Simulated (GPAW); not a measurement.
# A resonance of the Si K edge of TiSi2 (Cmcm) against bond length

The cell was scaled uniformly, with the atoms at fixed fractional places, and the Si K spectrum of atom 3 (4 Si at 2.51 Å and 4 Ti at 2.66 Å (8-fold, site symmetry m2m) at V × 1) was computed each time (GPAW, LDA, excited-electron core hole (neutral cell), 12-atom cell with 5.0 Å between holes, 7×7×5 k points, dipole transitions, Gaussian full width 0.9 eV up to 4 eV, rising linearly to 3.5 eV at 25 eV). One of the maxima over 12 eV that can be followed through the series is drawn at random; its energy counts from each run's own zero, the lowest empty level, and is refined by a parabola through three grid points.

| volume | nearest distance R (Å) | maximum (eV) |
| --- | --- | --- |
| V × 0.94 | 2.457 | 15.09 |
| V × 0.97 | 2.483 | 14.79 |
| V × 1 | 2.509 | 14.50 |
| V × 1.03 | 2.533 | 14.22 |
| V × 1.06 | 2.558 | ? |

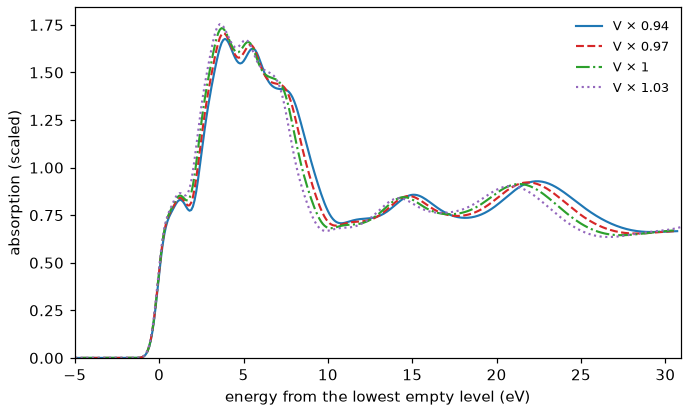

The spectra of the runs whose value is given.

A scattering resonance should follow E = a + b/R². Fit this to the given rows and predict the maximum at V × 1.06.

With x = 1/R²: 0.16565, 0.16220, 0.15885 and 0.15586 Å⁻², mean 0.16064; the mean of E is 14.650 eV. Σ(x − x̄)(E − Ē) = 0.004747 and Σ(x − x̄)² = 5.359e-05, so b = 88.6 eV Å² and a = 14.650 − 88.6 × 0.16064 = 0.42 eV. The line passes the given rows within 0.01 eV. At R = 2.558 Å, x = 0.15283 and E = 13.96 eV. The run gives 13.97 eV: the extrapolation misses by -0.01 eV, against a total move of 1.12 eV over the series. The offset a shouldn't be read as the rule's energy origin: the zero itself moves with volume. Over so small a range of R any smooth trend fits this form. The crystal has 2 inequivalent Si sites and not all are shown here, while a measurement adds them all. The holes are only 5.0 Å apart, so the shape is probably not converged with cell size; no larger cell was run here.

Wall times in the study that this comes from, which may hold more runs than are used here (GPAW, LDA, TiSi2, cutoff 430 eV), all on 4 MPI ranks of Arm Neoverse V1, shared host:

| run | atoms | k-mesh | spectrum's k-mesh | empty bands | core hole | wall time |
| --- | --- | --- | --- | --- | --- | --- |
| SCF | 6 | 7×7×7 | – | – | – | 55 s |
| core-level spectrum | 12 | 5×5×4 | 7×7×5 | 124 | XCH | 6 min |
| core-level spectrum | 12 | 5×5×4 | 7×7×5 | 118 | XCH | 5.6 min |
| core-level spectrum | 12 | 5×5×4 | 7×7×5 | 121 | XCH | 5.7 min |
| core-level spectrum | 12 | 5×5×4 | 7×7×5 | 127 | XCH | 6.2 min |
| core-level spectrum | 12 | 5×5×4 | 7×7×5 | 130 | XCH | 6.4 min |

[Hosts, paths, dates, database ids (printed as entryN), source tags and the programs' standing remarks are cut or masked in the printed files.]

[Lists of maxima count a maximum above −3 eV only where it reaches 4 % of the highest in the window and stands out from its surroundings by 2 % of it (1.5 % where it reaches 55 %); shoulders and weaker maxima are passed over, and of the rest the first, up to two pre-edge ones and the few strongest are named.]
